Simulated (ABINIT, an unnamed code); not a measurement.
## How the form of the self-energy moves the gap of AlHO2 (Pmn2_1)

Wanted: the gap of AlHO2 (Pmn2_1) under several approximations, with cost.

Program: ABINIT 10.8.3. Level of theory: LDA and many-body steps on it, plane waves. Results are calculated unless marked as measured.

## 1. Set-up

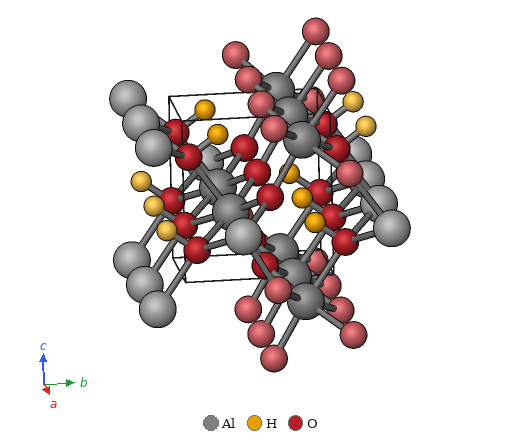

The starting structure, seen slightly off an axis (aluminium grey, hydrogen orange, oxygen red). 2×1×1 cells are drawn. Some periodic images of atoms are drawn too.

The cell and positions come from the Crystallography Open Database and are kept as given unless a step says otherwise.

## 2. Empty states on the mesh, 4×2×2 mesh, 115 bands

This step: ABINIT 10.8.3; DFT, LDA, plane waves, norm-conserving pseudopotentials.

The sums over transitions need many empty states on a uniform mesh; this step solves for them.

Contents of run.abi:

```
acell 3*1.0 Angstrom
rprim 
  2.832030000000 0.000000000000 0.000000000000
  0.000000000000 4.224170000000 0.000000000000
  0.000000000000 0.000000000000 4.712470000000
ntypat 3
znucl 13 1 8
natom 8
typat 1 1 2 2 3 3 3 3
xred 
  0.000000000000 0.725100000000 0.000000000000
  0.500000000000 0.274900000000 0.500000000000
  0.000000000000 0.800200000000 0.483400000000
  0.500000000000 0.199800000000 0.983400000000
  0.000000000000 0.501300000000 0.656000000000
  0.500000000000 0.498700000000 0.156000000000
  0.000000000000 0.000800000000 0.353000000000
  0.500000000000 0.999200000000 0.853000000000
pp_dirpath "pseudos"
pseudos "Al.upf, H.upf, O.upf"
ecut 36
ngkpt 4 2 2
nshiftk 1
shiftk 0 0 0
kptopt 1
chksymbreak 0
irdden 1
istwfk *1
nband 115
prtvol 0
optdriver 6
gwr_task "HDIAGO"
paral_kgb 0
occopt 1
indata_prefix "in"
outdata_prefix "out"
tmpdata_prefix "tmp"
```

Started as:

```
$ OMP_NUM_THREADS=1 mpirun -n 4 abinit run.abi > log
```

What it wrote:

```text
.Version 10.8.3 of ABINIT. v10.8.2 released Aug 2026.

 Symmetries : space group Pm n 2_1 (# 31); Bravais oP (primitive ortho.)
[... echo of the input left out ...]
== DATASET  1 ==================================================================
-   mpi_nproc: 4, omp_nthreads: 1 (-1 if OMP is not activated)

--- !DatasetInfo
iteration_state: {dtset: 1, }
dimensions: {natom: 8, nkpt: 12, mband: 115, nsppol: 1, nspinor: 1, nspden: 1, mpw: 3944, }
cutoff_energies: {ecut:  36.0, pawecutdg:  -1.0, }
[...]
Direct band gap semiconductor
 Fundamental gap:     6.011 (eV)
   VBM:     4.487 (eV) at k: [ 0.0000E+00,  0.0000E+00,  0.0000E+00]
   CBM:    10.499 (eV) at k: [ 0.0000E+00,  0.0000E+00,  0.0000E+00]
 Direct gap:         6.011 (eV) at k: [ 0.0000E+00,  0.0000E+00,  0.0000E+00]

== END DATASET(S) ==============================================================
================================================================================

 -outvars: echo values of variables after computation  --------
           etotal      0.0000000000E+00
            nband         115
             nkpt          12
          spgroup          31
 [... the other variables as echoed above ...]

 Calculation completed.
```

Elapsed: 3.3 min, on 4 MPI ranks of Arm Neoverse N1, shared host; peak memory 3.6 GiB; 13 min of CPU time.

Numbers from this step:

- gap: 6.011 eV
- k of the valence top: 0, 0, 0
- k of the conduction bottom: 0, 0, 0
- least direct gap: 6.011 eV
- k points computed: 12
- lowest point of the top converged band, above the valence top: 69.8400 eV

On this mesh the gap is 6.011 eV.

The density comes from a self-consistent run that is not shown.

## 3. Screening, 4×2×2 mesh, 53 bands, screening to 114.3 eV

The RPA dielectric matrix is built and inverted for each q.

This step: RPA screening on LDA, plane waves, norm-conserving pseudopotentials.

Edit run.abi of step 2 so:

```diff
@@ -26,10 +26,11 @@
 chksymbreak 0
-irdden 1
 istwfk *1
-nband 115
-prtvol 0
-optdriver 6
-gwr_task "HDIAGO"
-paral_kgb 0
 occopt 1
+irdwfk 1
+optdriver 3
+nband 53
+ecuteps 4.2
+inclvkb 2
+awtr 1
+symchi 1
 indata_prefix "in"
```

What it wrote:

```text
.Version 10.8.3 of ABINIT. v10.8.2 released Aug 2026.

 Symmetries : space group Pm n 2_1 (# 31); Bravais oP (primitive ortho.)
[... echo of the input left out ...]
== DATASET  1 ==================================================================
-   mpi_nproc: 4, omp_nthreads: 1 (-1 if OMP is not activated)

--- !DatasetInfo
iteration_state: {dtset: 1, }
dimensions: {natom: 8, nkpt: 12, mband: 53, nsppol: 1, nspinor: 1, nspden: 1, mpw: 3944, }
cutoff_energies: {ecut:  36.0, pawecutdg:  -1.0, }
electrons: {nelect:   3.20000000E+01, charge:   0.00000000E+00, occopt:   1.00000000E+00, tsmear:   1.00000000E-02, }

 SCREENING: Calculation of the susceptibility and dielectric matrices

 Based on a program developped by R.W. Godby, V. Olevano, G. Onida, and L. Reining.
 Incorporated in ABINIT by V. Olevano, G.-M. Rignanese, and M. Torrent.
.Using double precision arithmetic ; gwpc =  8

[... cell and pseudopotentials left out ...]
--------------------------------------------------------------------------------

 ==== K-mesh for the wavefunctions ====
 Number of points in the irreducible wedge :    12
[... list of points left out ...]
 Together with  4 symmetry operations and time-reversal symmetry
 yields    16 points in the full Brillouin Zone.

 ==== Q-mesh for the screening function ====
 Number of points in the irreducible wedge :    12
[... list of points left out ...]
 Together with  4 symmetry operations and time-reversal symmetry
 yields    16 points in the full Brillouin Zone.

 setmesh: FFT mesh size selected  =    20x   30x   36
          total number of points  =        21600

 vcoul_init : cutoff-mode = AUXILIARY_FUNCTION
 q-points for optical limit:   1
     1)      0.000010    0.000020    0.000030

- screening: taking advantage of time-reversal symmetry
- Maximum band index for partially occupied states nbvw = 16
- Remaining bands to be divided among processors   nbcw = 37
- Number of bands treated by each node ~9

 Number of electrons calculated from density =   32.0000; Expected =   32.0000
 average of density, n =  0.084113
 r_s =    1.4158
 omega_plasma =   27.9762 [eV]

 calculating chi0 at frequencies [eV] :
  1    0.000000E+00    0.000000E+00
  2    0.000000E+00    2.797618E+01

--------------------------------------------------------------------------------
  q-point number  1        q = ( 0.000000, 0.000000, 0.000000) [r.l.u.]
--------------------------------------------------------------------------------
[... chi0 elements left out ...]
 For q-point:  0.000010 0.000020 0.000030
  dielectric constant =   3.1203
  dielectric constant without local fields =   3.3063

  Average fulfillment of the sum rule on Im[epsilon] for q-point    1 :     39.13  [%]
[... wings left out ...]
  q-point number  2        q = ( 0.250000, 0.000000, 0.000000) [r.l.u.]
--------------------------------------------------------------------------------
[... chi0 elements left out ...]
  Average fulfillment of the sum rule on Im[epsilon] for q-point    2 :     51.23  [%]

 [... 10 further q-points ...]
```

It took 30 s on 4 MPI ranks; peak memory 0.86 GiB.

This step gave:

| Item | Value |
| --- | --- |
| ε∞ with local fields, on this mesh, along the program's q direction | 3.120 |
| the same without local fields | 3.306 |
| plasma frequency | 27.98 eV |
| plane waves in the screening matrix | 163 |

Local fields lower ε∞ by 6 %. On a Γ-centred mesh this coarse the value itself is usually too large, while a short band sum pulls it down.

## 4. G0W0, Godby-Needs plasmon pole

The self-energy is evaluated for the states that the input lists, and the levels follow from it, in one-shot runs by the linearised quasiparticle equation.

This step: G0W0 on LDA, plane waves, norm-conserving pseudopotentials.

Edit run.abi of step 3 so:

```diff
@@ -29,8 +29,15 @@
 irdwfk 1
-optdriver 3
+optdriver 4
 nband 53
+gwcalctyp 0
+ecutsigx 36
+symsigma 1
+nkptgw 1
+kptgw 
+  0.0000000000 0.0000000000 0.0000000000
+bdgw 
+  15 18
 ecuteps 4.2
-inclvkb 2
-awtr 1
-symchi 1
+irdscr 1
+ppmodel 1
 indata_prefix "in"
```

What it wrote:

```text
.Version 10.8.3 of ABINIT. v10.8.2 released Aug 2026.

 Symmetries : space group Pm n 2_1 (# 31); Bravais oP (primitive ortho.)
[... echo of the input left out ...]
== DATASET  1 ==================================================================
-   mpi_nproc: 4, omp_nthreads: 1 (-1 if OMP is not activated)

--- !DatasetInfo
iteration_state: {dtset: 1, }
dimensions: {natom: 8, nkpt: 12, mband: 53, nsppol: 1, nspinor: 1, nspden: 1, mpw: 3944, }
cutoff_energies: {ecut:  36.0, pawecutdg:  -1.0, }
electrons: {nelect:   3.20000000E+01, charge:   0.00000000E+00, occopt:   1.00000000E+00, tsmear:   1.00000000E-02, }

 SIGMA: Calculation of the GW corrections

 Based on a program developped by R.W. Godby, V. Olevano, G. Onida, and L. Reining.
 Incorporated in ABINIT by V. Olevano, G.-M. Rignanese, and M. Torrent.
.Using double precision arithmetic ; gwpc =  8

[... cell and pseudopotentials left out ...]
--------------------------------------------------------------------------------

 ==== K-mesh for the wavefunctions ====
 Number of points in the irreducible wedge :    12
[... list of points left out ...]
 Together with  4 symmetry operations and time-reversal symmetry
 yields    16 points in the full Brillouin Zone.

 ==== Q-mesh for screening function ====
 Number of points in the irreducible wedge :    12
[... list of points left out ...]
 Together with  4 symmetry operations and time-reversal symmetry
 yields    16 points in the full Brillouin Zone.

 vcoul_init : cutoff-mode = AUXILIARY_FUNCTION
 q-points for optical limit:   1
     1)      0.000010    0.000020    0.000030
 setmesh: FFT mesh size selected  =    30x   45x   50
          total number of points  =        67500

 Number of electrons calculated from density =   32.0000; Expected =   32.0000
 average of density, n =  0.084113
 r_s =    1.4158
 omega_plasma =   27.9762 [eV]

 === KS Band Gaps ===
  >>>> For spin  1
   Minimum direct gap =   6.0114 [eV], located at k-point      :   0.0000  0.0000  0.0000
   Fundamental gap    =   6.0114 [eV], Top of valence bands at :   0.0000  0.0000  0.0000
                                       Bottom of conduction at :   0.0000  0.0000  0.0000
 SIGMA fundamental parameters:
 PLASMON POLE MODEL  1
 number of plane-waves for SigmaX                 3891
 number of plane-waves for SigmaC and W            163
 number of plane-waves for wavefunctions          3891
 number of bands                                    53
 number of independent spin polarizations            1
 number of spinorial components                      1
 number of k-points in IBZ                          12
 number of q-points in IBZ                          12
 number of symmetry operations                       4
 number of k-points in BZ                           16
 number of q-points in BZ                           16
 number of frequencies for dSigma/dE                 9
 frequency step for dSigma/dE [eV]                0.25
 number of omega for Sigma on real axis              0
 max omega for Sigma on real axis  [eV]           0.00
 zcut for avoiding poles [eV]                     0.10

 EPSILON^-1 parameters (SCR file):
 dimension of the eps^-1 matrix on file            163
 dimension of the eps^-1 matrix used               163
 number of plane-waves for wavefunctions          3891
 number of bands                                    53
 number of q-points in IBZ                          12
 number of frequencies                               2
 number of real frequencies                          1
 number of imag frequencies                          1

 matrix elements of self-energy operator (all in [eV])

 Perturbative Calculation

--- !SelfEnergy_ee
iteration_state: {dtset: 1, }
kpoint     : [   0.000,    0.000,    0.000, ]
spin       : 1
KS_gap     :    6.011
QP_gap     :    8.498
Delta_QP_KS:    2.486
data: !SigmaeeData |
     Band     E0 <VxcDFT>   SigX SigC(E0)      Z dSigC/dE  Sig(E)    E-E0       E
       15   4.265 -20.436 -25.850   4.575   0.820  -0.220 -21.124  -0.688   3.577
       16   4.487 -20.268 -25.746   4.654   0.818  -0.223 -20.942  -0.675   3.813
       17  10.499 -14.157  -8.890  -3.150   0.856  -0.168 -12.346   1.812  12.310
       18  13.455 -10.364  -4.654  -3.424   0.872  -0.147  -8.372   1.993  15.448

== END DATASET(S) ==============================================================
================================================================================

 -outvars: echo values of variables after computation  --------
           etotal      0.0000000000E+00
            nband          53
             nkpt          12
          spgroup          31
 [... the other variables as echoed above ...]

 Calculation completed.
```

Run time: 5.6 s. Hardware: 4 MPI ranks; peak memory 0.3 GiB; 22 s of CPU time.

This step gave:

* G0W0 gap on the points computed: 8.497 eV
* starting gap on the mesh: 6.011 eV
* k of the valence top: 0, 0, 0
* k of the conduction bottom: 0, 0, 0
* Z at the valence top: 0.818
* Z at the conduction bottom: 0.856
* least direct G0W0 gap on the computed points: 8.497 eV

The gap on the mesh goes from 6.01 eV to 8.50 eV, a correction of +2.49 eV.

## 5. G0W0, von der Linden-Horsch plasmon pole

Edit run.abi of step 4 so:

```diff
@@ -41,3 +41,3 @@
 irdscr 1
-ppmodel 1
+ppmodel 3
 indata_prefix "in"
```

What it wrote:

```text
.Version 10.8.3 of ABINIT. v10.8.2 released Aug 2026.

 Symmetries : space group Pm n 2_1 (# 31); Bravais oP (primitive ortho.)
[... echo of the input left out ...]
== DATASET  1 ==================================================================
-   mpi_nproc: 4, omp_nthreads: 1 (-1 if OMP is not activated)

--- !DatasetInfo
iteration_state: {dtset: 1, }
dimensions: {natom: 8, nkpt: 12, mband: 53, nsppol: 1, nspinor: 1, nspden: 1, mpw: 3944, }
cutoff_energies: {ecut:  36.0, pawecutdg:  -1.0, }
electrons: {nelect:   3.20000000E+01, charge:   0.00000000E+00, occopt:   1.00000000E+00, tsmear:   1.00000000E-02, }

 SIGMA: Calculation of the GW corrections

 Based on a program developped by R.W. Godby, V. Olevano, G. Onida, and L. Reining.
 Incorporated in ABINIT by V. Olevano, G.-M. Rignanese, and M. Torrent.
.Using double precision arithmetic ; gwpc =  8

[... cell and pseudopotentials left out ...]
--------------------------------------------------------------------------------

 ==== K-mesh for the wavefunctions ====
 Number of points in the irreducible wedge :    12
[... list of points left out ...]
 Together with  4 symmetry operations and time-reversal symmetry
 yields    16 points in the full Brillouin Zone.

 ==== Q-mesh for screening function ====
 Number of points in the irreducible wedge :    12
[... list of points left out ...]
 Together with  4 symmetry operations and time-reversal symmetry
 yields    16 points in the full Brillouin Zone.

 vcoul_init : cutoff-mode = AUXILIARY_FUNCTION
 q-points for optical limit:   1
     1)      0.000010    0.000020    0.000030
 setmesh: FFT mesh size selected  =    30x   45x   50
          total number of points  =        67500

 Number of electrons calculated from density =   32.0000; Expected =   32.0000
[...]
number of k-points in IBZ                          12
 number of q-points in IBZ                          12
 number of symmetry operations                       4
 number of k-points in BZ                           16
 number of q-points in BZ                           16
 number of frequencies for dSigma/dE                 9
 frequency step for dSigma/dE [eV]                0.25
 number of omega for Sigma on real axis              0
 max omega for Sigma on real axis  [eV]           0.00
 zcut for avoiding poles [eV]                     0.10

 EPSILON^-1 parameters (SCR file):
 dimension of the eps^-1 matrix on file            163
 dimension of the eps^-1 matrix used               163
 number of plane-waves for wavefunctions          3891
 number of bands                                    53
 number of q-points in IBZ                          12
 number of frequencies                               2
 number of real frequencies                          1
 number of imag frequencies                          1

 matrix elements of self-energy operator (all in [eV])

 Perturbative Calculation

--- !SelfEnergy_ee
iteration_state: {dtset: 1, }
kpoint     : [   0.000,    0.000,    0.000, ]
spin       : 1
KS_gap     :    6.011
QP_gap     :    8.575
Delta_QP_KS:    2.563
data: !SigmaeeData |
     Band     E0 <VxcDFT>   SigX SigC(E0)      Z dSigC/dE  Sig(E)    E-E0       E
       15   4.265 -20.436 -25.850   4.564   0.878  -0.139 -21.183  -0.746   3.518
       16   4.487 -20.268 -25.746   4.635   0.878  -0.140 -21.008  -0.740   3.748
       17  10.499 -14.157  -8.890  -3.247   0.903  -0.108 -12.334   1.823  12.322
       18  13.455 -10.364  -4.654  -3.593   0.917  -0.091  -8.424   1.941  15.395

== END DATASET(S) ==============================================================
================================================================================

 -outvars: echo values of variables after computation  --------
           etotal      0.0000000000E+00
            nband          53
             nkpt          12
          spgroup          31
 [... the other variables as echoed above ...]

 Calculation completed.
```

The job ended after 5.1 s (4 MPI ranks; peak memory 0.27 GiB; 20 s of CPU time).

Numbers from this step:

* G0W0 gap on the points computed: 8.574 eV
* starting gap on the mesh: 6.011 eV
* k of the valence top: 0, 0, 0
* k of the conduction bottom: 0, 0, 0
* Z at the valence top: 0.878
* Z at the conduction bottom: 0.903
* least direct G0W0 gap on the computed points: 8.574 eV

Against G0W0 in ABINIT (4×2×2 mesh, 53 bands, screening to 114.3 eV, Godby-Needs plasmon pole), the gap moves by +0.077 eV.

## 6. G0W0, Hybertsen-Louie plasmon pole

Edit run.abi of step 5 so:

```diff
@@ -41,3 +41,3 @@
 irdscr 1
-ppmodel 3
+ppmodel 2
 indata_prefix "in"
```

What it wrote:

```text
.Version 10.8.3 of ABINIT. v10.8.2 released Aug 2026.

 Symmetries : space group Pm n 2_1 (# 31); Bravais oP (primitive ortho.)
[... echo of the input left out ...]
== DATASET  1 ==================================================================
-   mpi_nproc: 4, omp_nthreads: 1 (-1 if OMP is not activated)

--- !DatasetInfo
iteration_state: {dtset: 1, }
dimensions: {natom: 8, nkpt: 12, mband: 53, nsppol: 1, nspinor: 1, nspden: 1, mpw: 3944, }
cutoff_energies: {ecut:  36.0, pawecutdg:  -1.0, }
[...]
16   4.487 -20.268 -25.746   4.376   0.870  -0.149 -21.227  -0.959   3.528
       17  10.499 -14.157  -8.890  -3.399   0.890  -0.124 -12.495   1.662  12.161
       18  13.455 -10.364  -4.654  -3.501   0.900  -0.111  -8.376   1.988  15.443

== END DATASET(S) ==============================================================
================================================================================

 -outvars: echo values of variables after computation  --------
           etotal      0.0000000000E+00
            nband          53
             nkpt          12
          spgroup          31
 [... the other variables as echoed above ...]

 Calculation completed.
```

Run time: 5.6 s. Hardware: 4 MPI ranks; peak memory 0.28 GiB.

Numbers from this step:

```yaml
g0w0_gap_on_the_points_computed: 8.633 eV
starting_gap_on_the_mesh: 6.011 eV
k_of_the_valence_top: 0, 0, 0
k_of_the_conduction_bottom: 0, 0, 0
least_direct_g0w0_gap_on_the_computed_points: 8.633 eV
```

Against G0W0 in ABINIT (4×2×2 mesh, 53 bands, screening to 114.3 eV, Godby-Needs plasmon pole), the gap moves by +0.136 eV.

## 7. One-shot COHSEX

This step: one-shot COHSEX on LDA, plane waves, norm-conserving pseudopotentials.

Edit run.abi of step 6 so:

```diff
@@ -31,3 +31,3 @@
 nband 53
-gwcalctyp 0
+gwcalctyp 7
 ecutsigx 36
@@ -41,3 +41,2 @@
 irdscr 1
-ppmodel 2
 indata_prefix "in"
```

What it wrote:

```text
.Version 10.8.3 of ABINIT. v10.8.2 released Aug 2026.

 Symmetries : space group Pm n 2_1 (# 31); Bravais oP (primitive ortho.)
[... echo of the input left out ...]
== DATASET  1 ==================================================================
-   mpi_nproc: 4, omp_nthreads: 1 (-1 if OMP is not activated)

--- !DatasetInfo
iteration_state: {dtset: 1, }
dimensions: {natom: 8, nkpt: 12, mband: 53, nsppol: 1, nspinor: 1, nspden: 1, mpw: 3944, }
cutoff_energies: {ecut:  36.0, pawecutdg:  -1.0, }
[...]
16   4.487 -20.268 -25.746   2.635   1.000   0.000 -23.111  -2.844   1.644
       17  10.499 -14.157  -8.890  -4.376   1.000   0.000 -13.266   0.891  11.390
       18  13.455 -10.364  -4.654  -4.832   1.000   0.000  -9.486   0.878  14.333

== END DATASET(S) ==============================================================
================================================================================

 -outvars: echo values of variables after computation  --------
           etotal      0.0000000000E+00
            nband          53
             nkpt          12
          spgroup          31
 [... the other variables as echoed above ...]

 Calculation completed.
```

Wall time 4 s (4 MPI ranks); peak memory 0.27 GiB.

This step gave:

| Item | Value |
| --- | --- |
| quasiparticle gap on the points computed | 9.746 eV |
| starting gap on the mesh | 6.011 eV |
| k of the valence top | 0, 0, 0 |
| k of the conduction bottom | 0, 0, 0 |
| least direct quasiparticle gap on the computed points | 9.746 eV |

Against G0W0 in ABINIT (4×2×2 mesh, 53 bands, screening to 114.3 eV, Godby-Needs plasmon pole), the gap moves by +1.249 eV.

(Continued in part 2 of 2.)

[Paths, hosts, dates, memory and timing lines, banners, echoed tables and standing remarks are left out of the program output.]

[Logs are printed without paths, hosts, clocks, repeated set-up lines and the standing remarks that a program may print on its own settings, such as how far it seeks lower states.]

[Runs of the session that timed out or met a known fault of the program may be left out.]

[Hosts, paths, dates, database ids (printed as entryN), source tags and the programs' standing remarks are cut or masked in the printed files.]

[G0W0 gaps are taken among the corrected bands and points alone; a level outside them can change the order at an edge.]

[Where the unnamed code stands beside ABINIT at settings called matched, ABINIT's density can come from a denser mesh and the files from another edition; pairs whose starting gaps differed by over 0.03 eV were left out, so agreement reads better than it is.]
